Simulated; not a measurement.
**Geometry relaxation of Os16SO2 (part 1 of 4)**

Os16SO2 (slab, 19 atoms in the cell), computed with DFT PBE+D3(BJ), scalar-relativistic, plane waves, PAW, no spin polarisation.

The structure derives from an entry of the Crystallography Open Database. The input holds or restrains some coordinates. Forces given for the steps count only the free coordinates. It belongs to a series of runs on one base structure; here: 1 SO2 a cell, flat, over a top Os site.

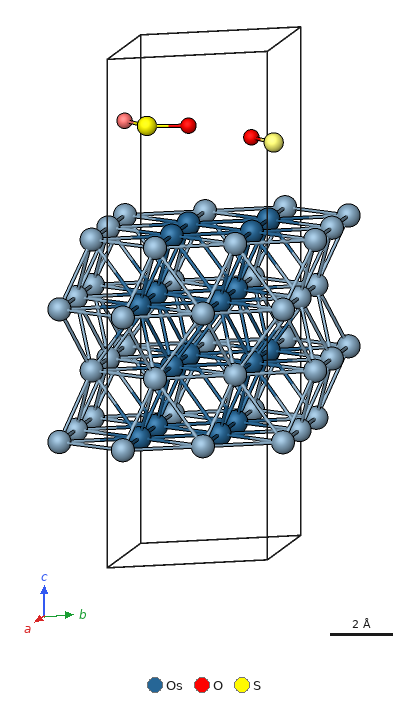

Fig. 1: The starting structure (ball-and-stick view of the cell of the calculation, with the vacuum cut short, seen slightly off an axis; neighbours outside the cell are drawn fainter). An atom can appear more than once, as a periodic image.

Input:
```yaml
crystal:
  lattice:
    - [5.4699229141, 0.0, 0.0]
    - [-2.734961457, 4.7370922003, 0.0]
    - [0.0, 0.0, 24.4902484423]
  atoms:
    - { symbol: Os, position: [0.3333333333, 0.1666666667, 0.3266606306] }
    - { symbol: Os, position: [0.3333333333, 0.6666666667, 0.3266606306] }
    - { symbol: Os, position: [0.8333333333, 0.1666666667, 0.3266606306] }
    - { symbol: Os, position: [0.8333333333, 0.6666666667, 0.3266606306] }
    - { symbol: Os, position: [0.1666666667, 0.3333333333, 0.414998491] }
    - { symbol: Os, position: [0.1666666667, 0.8333333333, 0.414998491] }
    - { symbol: Os, position: [0.6666666667, 0.3333333333, 0.414998491] }
    - { symbol: Os, position: [0.6666666667, 0.8333333333, 0.414998491] }
    - { symbol: Os, position: [0.3333333333, 0.1666666667, 0.5039760382] }
    - { symbol: Os, position: [0.3333333333, 0.6666666667, 0.5039760382] }
    - { symbol: Os, position: [0.8333333333, 0.1666666667, 0.5039760382] }
    - { symbol: Os, position: [0.8333333333, 0.6666666667, 0.5039760382] }
    - { symbol: Os, position: [0.1666666667, 0.3333333333, 0.5898257833] }
    - { symbol: Os, position: [0.1666666667, 0.8333333333, 0.5898257833] }
    - { symbol: Os, position: [0.6666666667, 0.3333333333, 0.5898257833] }
    - { symbol: Os, position: [0.6666666667, 0.8333333333, 0.5898257833] }
    - { symbol: O, position: [0.1666666667, 0.3333333333, 0.7204900356] }
    - { symbol: S, position: [0.0878400532, 0.0575669827, 0.7204900356] }
    - { symbol: O, position: [-0.1879126645, -0.1393525756, 0.7204900356] }
basis:
  ecutwfc: 420
kpoints:
  mp_grid: { grid: [4, 4, 1] }
hamiltonian:
  xc: pbe
  dispersion: d3bj
scf:
  occupations: { method: gaussian, width: 0.1 }
output:
  forces: true
  eigenvalues: true
  write_density: true
  write_potential: true
  elf: true
  volumetric_format: npy
relax:
  adjacent_minimum: "off"
  f_tol: 0.04
  max_steps: 100
  constraints: [{ sites: [0, 1, 2, 3, 4, 5, 6, 7] }]
efield:
  axis: 3
  dipole_correction: true
  ramp_width: 0.04
```

Hardware: 4 threads of AMD EPYC (Zen 5), 16 GiB of memory available, shared host.

Run as:
```bash
dft run input.yaml --threads 4 --pin off --max-ram 12288MiB --backend cpu --events-out ev --progress --plain --runs-dir out
```

Log:
```
Engine: dft, x86_64-unknown-linux-gnu
Pseudopotentials: kind: paw
Pseudopotential: Os, paw, valence charge 16, recommended cutoff 420 eV (normal), Os.paw
Pseudopotential: O, paw, valence charge 6, recommended cutoff 420 eV (normal), O.paw
Pseudopotential: S, paw, valence charge 6, recommended cutoff 420 eV (normal), S.paw
Functional definition: PBE
  parameter kappa = 0.804
  parameter beta = 0.06672455060314922
  exchange = pbe_x(kappa = kappa, mu = beta*pi^2/3)
  correlation = pbe_c(beta = beta)
Crystal: 19 atoms, lattice volume = 634.580 Å³
Basis set: ecut = 420 eV, 12339 PW (Γ), exchange–correlation on 80×80×360 points (8 copies of the dense FFT grid, shifted against one another)
Bands: 165, of which v1, the nominal top of the filled ones, is band 137 counted from 1 (136 counted from 0)
Symmetry: 1 space group operations
Space group: P1 (ITA 1), of the structure as read, at distance tolerance 8.6e-5 Å
k-points: 10 of 16 (time reversal used)
Non-local potential: Os, projectors of the file, l = 0: 3, l = 1: 2, l = 2: 2, l = 3: 1
Non-local potential: O, projectors of the file, l = 0: 2, l = 1: 2, l = 2: 1
Non-local potential: S, projectors of the file, l = 0: 2, l = 1: 2, l = 2: 2
PAW form: soft (Blöchl's): semilocal exchange-correlation on the pseudo side does not see the compensation charge
PAW one-centre angular grid: Os, 590 points (default); XC on 64 Gauss nodes
PAW one-centre angular grid: O, 110 points (default); XC on 64 Gauss nodes
PAW one-centre angular grid: S, 110 points (default); XC on 64 Gauss nodes
Initial density: superposition of atomic densities (neutral atoms: chi_scale 0, normalization atom), corrected by the library's trained network
Initial wavefunctions: pseudopotential atomic-orbital guess
Functional: x = pbe(κ = 0.804, μ = 0.2195149727645171), c = pbe(β = 0.06672455060314922)
SCF iter   1: F=—  HF=-184184.980756 eV  |F-HF|=—  |Δ(HF+E_count)|=         —  Δρ=7.70e-3  dr2=2.49e0  ethr=1.77e-3  p=0.006 e·Å  D=1.64e-3 V/Å  ΔV_dip=-0.04 eV  dr2_dipole=7.27e-1  V_vac-E_F(+/−)=5.41/5.45 eV  ⟨swp⟩=8.0  Hψ=7659  notcnv=0  defer=1
efield: sawtooth ramp at fractional position 0.0036 (placed from the atoms, in the widest stretch of the axis that holds none; the zero of the levels goes with the place), width 0.0400; the density the first Hamiltonian is built on has a dipole p = 0.006 e·Å; the dipole correction subtracts the counter field D = 1.64e-3 V/Å, which shifts the + side's vacuum level by -0.04 eV against the − side's; the planar-averaged density in the ramp window peaks in size at 1.8e-4 e/Å³
preconditioner: auto → LDOS  [metal: Δε(μ)=0.007 eV  Ē_g=6.205 eV  σ=0.100 eV  W_gap=0.04  n_scr=138 (ndim 8)  ℏωp=17.8 eV  f_vac=0.522  D(μ)=26.91/eV (n_scr^D=254)  β→1.0]
SCF iter   2: F=—  HF=-184184.979932 eV  |F-HF|=—  |Δ(HF+E_count)|=   8.24e-4  Δρ=3.76e-3  dr2=5.89e-1  ethr=9.09e-4  p=0.030 e·Å  D=8.57e-3 V/Å  ΔV_dip=-0.21 eV  dr2_dipole=1.35e-1  V_vac-E_F(+/−)=5.26/5.47 eV  ⟨swp⟩=2.0  Hψ=1982  notcnv=0  defer=71
SCF iter   3: F=—  HF=-184184.978113 eV  |F-HF|=—  |Δ(HF+E_count)|=   1.82e-3  Δρ=2.96e-3  dr2=1.95e-1  ethr=2.15e-4  p=0.051 e·Å  D=1.47e-2 V/Å  ΔV_dip=-0.36 eV  dr2_dipole=3.55e-2  V_vac-E_F(+/−)=5.15/5.51 eV  ⟨swp⟩=2.1  Hψ=2287  notcnv=0  defer=71
SCF iter   4: F=—  HF=-184184.960767 eV  |F-HF|=—  |Δ(HF+E_count)|=   1.73e-2  Δρ=7.55e-4  dr2=1.72e-2  ethr=7.11e-5  p=0.050 e·Å  D=1.44e-2 V/Å  ΔV_dip=-0.35 eV  dr2_dipole=4.01e-3  V_vac-E_F(+/−)=5.10/5.46 eV  ⟨swp⟩=2.1  Hψ=2167  notcnv=0  defer=71
SCF iter   5: F=—  HF=-184184.961082 eV  |F-HF|=—  |Δ(HF+E_count)|=   3.15e-4  Δρ=3.20e-4  dr2=2.50e-3  ethr=6.27e-6  p=0.053 e·Å  D=1.52e-2 V/Å  ΔV_dip=-0.37 eV  dr2_dipole=2.17e-4  V_vac-E_F(+/−)=5.08/5.45 eV  ⟨swp⟩=2.8  Hψ=2716  notcnv=0  defer=36
SCF iter   6: F=—  HF=-184184.960791 eV  |F-HF|=—  |Δ(HF+E_count)|=   2.91e-4  Δρ=1.41e-4  dr2=3.18e-4  ethr=9.13e-7  p=0.053 e·Å  D=1.52e-2 V/Å  ΔV_dip=-0.37 eV  dr2_dipole=2.81e-5  V_vac-E_F(+/−)=5.07/5.44 eV  ⟨swp⟩=2.3  Hψ=2429  notcnv=0  defer=36
SCF iter   7: F=-184184.960805 eV  HF=-184184.960827 eV  |F-HF|=2.19e-5  |Δ(HF+E_count)|=   3.59e-5  Δρ=4.82e-5  dr2=3.64e-5  ethr=1.46e-8  p=0.053 e·Å  D=1.51e-2 V/Å  ΔV_dip=-0.37 eV  dr2_dipole=7.67e-7  V_vac-E_F(+/−)=5.07/5.44 eV  ⟨swp⟩=21.1  Hψ=18270  notcnv=0
SCF 1 converged in 7 iterations: F = -184184.960805 eV  dr2 = 3.64e-5
  greatest PAW one-centre occupation: 1.000 electrons in one spin orbital (limit 2), on the Os atom at site 10 (counted from 0), in its partial waves of l = 0
relax step   1: F+E_penalty+E_count = -184184.96080506 eV  Δ(F+E_penalty+E_count) = +0.000e0 eV  max|allowed force component| = 8.977e0 eV/Å  Δτ_max = 0.0000 Å  (7 SCF iters, dr2 threshold 4.00e-5 eV, accepted)
Initial density: handed on by an earlier stage of this run
Initial wavefunctions: those handed on with the density
iter 1 solved again at ethr=2.46e-4 eV; its pass at ethr=3.10e-3 eV (dr2=6.75e-1 eV) is discarded
SCF iter   1: F=—  HF=-184186.059314 eV  |F-HF|=—  |Δ(HF+E_count)|=         —  Δρ=1.27e-2  dr2=6.73e-1  ethr=2.46e-4  p=0.053 e·Å  D=1.51e-2 V/Å  ΔV_dip=-0.37 eV  dr2_dipole=2.68e-4  V_vac-E_F(+/−)=5.07/5.44 eV  ⟨swp⟩=1.8  Hψ=6503  notcnv=0  defer=70
efield: sawtooth ramp at fractional position 0.0036 (handed on by an earlier solve), width 0.0400; the density the first Hamiltonian is built on has a dipole p = 0.053 e·Å; the dipole correction subtracts the counter field D = 1.51e-2 V/Å, which shifts the + side's vacuum level by -0.37 eV against the − side's; the planar-averaged density in the ramp window peaks in size at 5.6e-6 e/Å³
preconditioner: auto → LDOS  [metal: Δε(μ)=0.005 eV  Ē_g=6.122 eV  σ=0.100 eV  W_gap=0.03  n_scr=138 (ndim 8)  ℏωp=17.8 eV  f_vac=0.520  D(μ)=27.14/eV (n_scr^D=254)  β→1.0]
SCF iter   2: F=—  HF=-184185.910964 eV  |F-HF|=—  |Δ(HF+E_count)|=   1.48e-1  Δρ=5.56e-3  dr2=1.98e-1  ethr=2.46e-4  p=-0.136 e·Å  D=-3.89e-2 V/Å  ΔV_dip=0.95 eV  dr2_dipole=3.02e-2  V_vac-E_F(+/−)=6.39/5.44 eV  ⟨swp⟩=3.1  Hψ=2990  notcnv=0  defer=70
SCF iter   3: F=—  HF=-184185.841117 eV  |F-HF|=—  |Δ(HF+E_count)|=   6.98e-2  Δρ=1.26e-3  dr2=2.71e-2  ethr=7.23e-5  p=-0.081 e·Å  D=-2.30e-2 V/Å  ΔV_dip=0.56 eV  dr2_dipole=5.93e-3  V_vac-E_F(+/−)=6.00/5.44 eV  ⟨swp⟩=3.0  Hψ=3180  notcnv=0  defer=83
SCF iter   4: F=—  HF=-184185.838956 eV  |F-HF|=—  |Δ(HF+E_count)|=   2.16e-3  Δρ=5.50e-4  dr2=5.48e-3  ethr=9.90e-6  p=-0.084 e·Å  D=-2.40e-2 V/Å  ΔV_dip=0.59 eV  dr2_dipole=2.23e-3  V_vac-E_F(+/−)=6.03/5.44 eV  ⟨swp⟩=3.0  Hψ=2516  notcnv=0  defer=83
SCF iter   5: F=—  HF=-184185.838743 eV  |F-HF|=—  |Δ(HF+E_count)|=   2.13e-4  Δρ=1.95e-4  dr2=1.43e-3  ethr=2.00e-6  p=-0.084 e·Å  D=-2.39e-2 V/Å  ΔV_dip=0.58 eV  dr2_dipole=7.73e-4  V_vac-E_F(+/−)=6.02/5.44 eV  ⟨swp⟩=2.3  Hψ=2257  notcnv=0  defer=82
SCF iter   6: F=—  HF=-184185.838692 eV  |F-HF|=—  |Δ(HF+E_count)|=   5.06e-5  Δρ=6.38e-5  dr2=1.34e-4  ethr=5.24e-7  p=-0.083 e·Å  D=-2.36e-2 V/Å  ΔV_dip=0.58 eV  dr2_dipole=6.73e-5  V_vac-E_F(+/−)=6.02/5.44 eV  ⟨swp⟩=2.0  Hψ=2214  notcnv=0  defer=81
SCF iter   7: F=-184185.838685 eV  HF=-184185.838685 eV  |F-HF|=1.37e-7  |Δ(HF+E_count)|=   6.51e-6  Δρ=3.02e-5  dr2=1.41e-5  ethr=3.65e-8  p=-0.082 e·Å  D=-2.35e-2 V/Å  ΔV_dip=0.57 eV  dr2_dipole=2.72e-6  V_vac-E_F(+/−)=6.01/5.44 eV  ⟨swp⟩=24.0  Hψ=18024  notcnv=0
SCF 2 converged in 7 iterations: F = -184185.838685 eV  dr2 = 1.41e-5
relax step   2: F+E_penalty+E_count = -184185.83868530 eV  Δ(F+E_penalty+E_count) = -8.779e-1 eV  max|allowed force component| = 2.580e0 eV/Å  Δτ_max = 0.1950 Å  (7 SCF iters, dr2 threshold 1.00e-4 eV, accepted)
[... from here on the SCF iterations and repeated set-up lines of each step are left out, up to the last step ...]
SCF 3 converged in 7 iterations: F = -184185.945694 eV  dr2 = 1.21e-5
relax step   3: F+E_penalty+E_count = -184185.94569373 eV  Δ(F+E_penalty+E_count) = -1.070e-1 eV  max|allowed force component| = 4.106e-1 eV/Å  Δτ_max = 0.1962 Å  (7 SCF iters, dr2 threshold 1.00e-4 eV, accepted)
SCF 4 converged in 7 iterations: F = -184185.959301 eV  dr2 = 1.91e-6
relax step   4: F+E_penalty+E_count = -184185.95930081 eV  Δ(F+E_penalty+E_count) = -1.361e-2 eV  max|allowed force component| = 7.512e-1 eV/Å  Δτ_max = 0.1471 Å  (7 SCF iters, dr2 threshold 1.05e-5 eV, accepted)
SCF 5 converged in 6 iterations: F = -184185.954075 eV  dr2 = 1.05e-5
relax step   5: F+E_penalty+E_count = -184185.95407480 eV  Δ(F+E_penalty+E_count) = +5.226e-3 eV  max|allowed force component| = 2.436e0 eV/Å  Δτ_max = 0.1978 Å  (6 SCF iters, dr2 threshold 3.53e-5 eV, rejected (line search))
SCF 6 converged in 9 iterations: F = -184186.036526 eV  dr2 = 3.53e-8
relax step   6: F+E_penalty+E_count = -184186.03652627 eV  Δ(F+E_penalty+E_count) = -7.723e-2 eV  max|allowed force component| = 3.802e-1 eV/Å  Δτ_max = 0.0981 Å  (9 SCF iters, accepted)
SCF 7 converged in 5 iterations: F = -184186.106638 eV  dr2 = 2.45e-5
relax step   7: F+E_penalty+E_count = -184186.10663750 eV  Δ(F+E_penalty+E_count) = -7.011e-2 eV  max|allowed force component| = 4.977e-1 eV/Å  Δτ_max = 0.0977 Å  (5 SCF iters, dr2 threshold 3.70e-5 eV, accepted)
SCF 8 converged in 6 iterations: F = -184186.229905 eV  dr2 = 9.78e-6
relax step   8: F+E_penalty+E_count = -184186.22990512 eV  Δ(F+E_penalty+E_count) = -1.233e-1 eV  max|allowed force component| = 8.361e-1 eV/Å  Δτ_max = 0.1478 Å  (6 SCF iters, dr2 threshold 6.34e-5 eV, accepted)
SCF 9 converged in 6 iterations: F = -184186.436967 eV  dr2 = 3.64e-5
relax step   9: F+E_penalty+E_count = -184186.43696748 eV  Δ(F+E_penalty+E_count) = -2.071e-1 eV  max|allowed force component| = 1.230e0 eV/Å  Δτ_max = 0.1966 Å  (6 SCF iters, dr2 threshold 1.00e-4 eV, accepted)
SCF 10 converged in 6 iterations: F = -184186.684851 eV  dr2 = 1.88e-5
relax step  10: F+E_penalty+E_count = -184186.68485052 eV  Δ(F+E_penalty+E_count) = -2.479e-1 eV  max|allowed force component| = 1.407e0 eV/Å  Δτ_max = 0.1955 Å  (6 SCF iters, dr2 threshold 1.00e-4 eV, accepted)
SCF 11 converged in 7 iterations: F = -184186.900331 eV  dr2 = 5.04e-6
relax step  11: F+E_penalty+E_count = -184186.90033117 eV  Δ(F+E_penalty+E_count) = -2.155e-1 eV  max|allowed force component| = 6.221e-1 eV/Å  Δτ_max = 0.1968 Å  (7 SCF iters, dr2 threshold 1.00e-4 eV, accepted)
SCF 12 converged in 6 iterations: F = -184187.088511 eV  dr2 = 2.68e-5
relax step  12: F+E_penalty+E_count = -184187.08851113 eV  Δ(F+E_penalty+E_count) = -1.882e-1 eV  max|allowed force component| = 7.212e-1 eV/Å  Δτ_max = 0.1968 Å  (6 SCF iters, dr2 threshold 7.57e-5 eV, accepted)
SCF 13 converged in 6 iterations: F = -184187.291426 eV  dr2 = 8.48e-6
relax step  13: F+E_penalty+E_count = -184187.29142561 eV  Δ(F+E_penalty+E_count) = -2.029e-1 eV  max|allowed force component| = 9.437e-1 eV/Å  Δτ_max = 0.1951 Å  (6 SCF iters, dr2 threshold 1.00e-4 eV, accepted)
SCF 14 converged in 5 iterations: F = -184187.529135 eV  dr2 = 2.56e-5
relax step  14: F+E_penalty+E_count = -184187.52913505 eV  Δ(F+E_penalty+E_count) = -2.377e-1 eV  max|allowed force component| = 8.950e-1 eV/Å  Δτ_max = 0.1951 Å  (5 SCF iters, dr2 threshold 1.00e-4 eV, accepted)
SCF 15 converged in 5 iterations: F = -184187.738842 eV  dr2 = 2.38e-5
relax step  15: F+E_penalty+E_count = -184187.73884190 eV  Δ(F+E_penalty+E_count) = -2.097e-1 eV  max|allowed force component| = 5.459e-1 eV/Å  Δτ_max = 0.1950 Å  (5 SCF iters, dr2 threshold 1.00e-4 eV, accepted)
SCF 16 converged in 7 iterations: F = -184187.809741 eV  dr2 = 5.52e-6
relax step  16: F+E_penalty+E_count = -184187.80974083 eV  Δ(F+E_penalty+E_count) = -7.090e-2 eV  max|allowed force component| = 7.573e-1 eV/Å  Δτ_max = 0.1800 Å  (7 SCF iters, dr2 threshold 1.00e-4 eV, accepted)
SCF 17 converged in 5 iterations: F = -184187.833034 eV  dr2 = 1.01e-5
relax step  17: F+E_penalty+E_count = -184187.83303364 eV  Δ(F+E_penalty+E_count) = -2.329e-2 eV  max|allowed force component| = 8.999e-2 eV/Å  Δτ_max = 0.0628 Å  (5 SCF iters, dr2 threshold 1.00e-4 eV, accepted)
SCF 18 converged in 7 iterations: F = -184187.831263 eV  dr2 = 4.93e-8
relax step  18: F+E_penalty+E_count = -184187.83126329 eV  Δ(F+E_penalty+E_count) = +1.770e-3 eV  max|allowed force component| = 1.763e-1 eV/Å  Δτ_max = 0.0255 Å  (7 SCF iters, rejected (line search))
SCF iter   1: F=—  HF=-184187.834522 eV  |F-HF|=—  |Δ(HF+E_count)|=         —  Δρ=1.02e-3  dr2=3.49e-3  ethr=1.18e-5  p=-0.024 e·Å  D=-6.78e-3 V/Å  ΔV_dip=0.17 eV  dr2_dipole=1.91e-4  V_vac-E_F(+/−)=5.58/5.41 eV  ⟨swp⟩=3.0  Hψ=3409  notcnv=0  defer=76
efield: sawtooth ramp at fractional position 0.0036 (handed on by an earlier solve), width 0.0400; the density the first Hamiltonian is built on has a dipole p = -0.024 e·Å; the dipole correction subtracts the counter field D = -6.78e-3 V/Å, which shifts the + side's vacuum level by +0.17 eV against the − side's; the planar-averaged density in the ramp window peaks in size at 4.3e-6 e/Å³
preconditioner: auto → LDOS  [metal: Δε(μ)=0.039 eV  Ē_g=6.283 eV  σ=0.100 eV  W_gap=0.21  n_scr=138 (ndim 8)  ℏωp=17.8 eV  f_vac=0.540  D(μ)=19.61/eV (n_scr^D=138)  β→1.0]
SCF iter   2: F=—  HF=-184187.834285 eV  |F-HF|=—  |Δ(HF+E_count)|=   2.38e-4  Δρ=3.52e-4  dr2=1.29e-3  ethr=1.27e-6  p=-0.023 e·Å  D=-6.45e-3 V/Å  ΔV_dip=0.16 eV  dr2_dipole=5.34e-9  V_vac-E_F(+/−)=5.57/5.41 eV  ⟨swp⟩=2.7  Hψ=3094  notcnv=0  defer=80
SCF iter   3: F=—  HF=-184187.833998 eV  |F-HF|=—  |Δ(HF+E_count)|=   2.87e-4  Δρ=1.37e-4  dr2=3.16e-4  ethr=4.72e-7  p=-0.023 e·Å  D=-6.47e-3 V/Å  ΔV_dip=0.16 eV  dr2_dipole=6.52e-6  V_vac-E_F(+/−)=5.57/5.41 eV  ⟨swp⟩=2.9  Hψ=3190  notcnv=0  defer=80
SCF iter   4: F=—  HF=-184187.833922 eV  |F-HF|=—  |Δ(HF+E_count)|=   7.56e-5  Δρ=3.45e-5  dr2=9.72e-6  ethr=1.15e-7  p=-0.023 e·Å  D=-6.45e-3 V/Å  ΔV_dip=0.16 eV  dr2_dipole=7.64e-7  V_vac-E_F(+/−)=5.57/5.41 eV  ⟨swp⟩=2.3  Hψ=2689  notcnv=0  defer=80
SCF iter   5: F=—  HF=-184187.834608 eV  |F-HF|=—  |Δ(HF+E_count)|=   6.85e-4  Δρ=9.19e-6  dr2=1.12e-6  ethr=3.55e-9  p=-0.023 e·Å  D=-6.43e-3 V/Å  ΔV_dip=0.16 eV  dr2_dipole=2.18e-7  V_vac-E_F(+/−)=5.57/5.41 eV  ⟨swp⟩=3.0  Hψ=3215  notcnv=0  defer=80
SCF iter   6: F=—  HF=-184187.834608 eV  |F-HF|=—  |Δ(HF+E_count)|=   5.84e-7  Δρ=3.38e-6  dr2=1.50e-7  ethr=4.07e-10  p=-0.023 e·Å  D=-6.43e-3 V/Å  ΔV_dip=0.16 eV  dr2_dipole=2.30e-8  V_vac-E_F(+/−)=5.57/5.41 eV  ⟨swp⟩=2.3  Hψ=2715  notcnv=0  defer=80
SCF iter   7: F=-184187.834608 eV  HF=-184187.834608 eV  |F-HF|=2.03e-8  |Δ(HF+E_count)|=   1.97e-7  Δρ=1.23e-6  dr2=1.38e-8  ethr=3.65e-11  p=-0.023 e·Å  D=-6.42e-3 V/Å  ΔV_dip=0.16 eV  dr2_dipole=1.85e-9  V_vac-E_F(+/−)=5.57/5.41 eV  ⟨swp⟩=19.4  Hψ=14052  notcnv=0
SCF 19 converged in 7 iterations: F = -184187.834608 eV  dr2 = 1.38e-8
relax step  19: F+E_penalty+E_count = -184187.83460838 eV  Δ(F+E_penalty+E_count) = -1.575e-3 eV  max|allowed force component| = 1.094e-2 eV/Å  Δτ_max = 0.0127 Å  (7 SCF iters, accepted)
```

The PBE+D3(BJ) relaxation behind this (19 atoms in its input) needed 4 min on 4 threads of AMD EPYC 9R45 (Zen 5). The machine was shared, so the time is rough. The program was a development build.
